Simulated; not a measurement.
# Lattice vibrations of LiH along high-symmetry lines

LiH (space group Fm3̄m, No. 225); a = 4.007 Å. Frequencies computed with PBE in Quantum ESPRESSO and phonopy from the forces in 4 × 4 × 4 supercells with displaced atoms (a plane-wave cutoff of 612 eV and 8 × 8 × 8 k-points for the unit cell), at the computed lattice constants. Acoustic and optical branches have colours of their own.

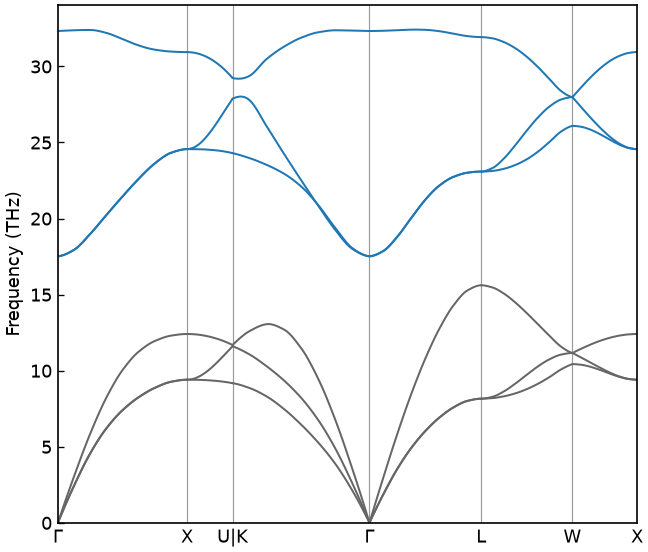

## Exercises

1. What is the highest frequency on the path, in THz and in cm⁻¹?
2. Which of the acoustic branches coincide along a line from Γ?
3. How many atoms does the primitive cell hold, judging by the number of branches?
4. What do the slopes of the acoustic branches at Γ tell?

## Answers

1. 32.41 THz, which is 1081 cm⁻¹.
2. Along Γ–X, for example, the two lowest branches coincide: they are the transverse acoustic pair, which reaches 9.40 THz at X.
3. Two: there are 6 branches, three for each atom.
4. The slopes of the acoustic branches next to Γ give speeds of sound towards X of 7.8 km/s for the two transverse waves and 9.8 km/s for the longitudinal one.

Close to Γ the long-range electric field of the longitudinal optical vibrations matters: towards X the highest mode starts at 32.32 THz, while without that field no zone-centre mode would lie above 17.52 THz.

Wall times in the study that this comes from, which may hold more runs than are used here (PBE, LiH, cutoff 45 Ry), on shared hosts:

| program | run | atoms | k-mesh | supercell | hardware | runs | wall time |
| --- | --- | --- | --- | --- | --- | --- | --- |
| Quantum ESPRESSO's pw.x | SCF | 2 | 8×8×8 | – | 4 MPI ranks of Arm Neoverse V2 | 1 | 0.99 s |
| Quantum ESPRESSO's pw.x | cell relaxation | 2 | 10×10×10 | – | 4 MPI ranks of Arm Neoverse V2 | 1 | 3.4 s |
| Quantum ESPRESSO's pw.x | SCF | 2 | 12×12×12 | – | 4 MPI ranks of Arm Neoverse V2 | 1 | 1.3 s |
| Quantum ESPRESSO's ph.x | phonons by linear response | 2 | 12×12×12 | – | 4 MPI ranks of Arm Neoverse V2 | 1 | 8.5 s |
| Quantum ESPRESSO's pw.x | SCF | 128 in the unit cell | 2×2×2 | 4×4×4 | 2 MPI ranks of Arm Neoverse V2 | 2 | 16 min each |

Each time is that of one step. Some steps read the files of earlier runs, which need not all be listed here.

[This study's Quantum ESPRESSO runs used version 7.5.]
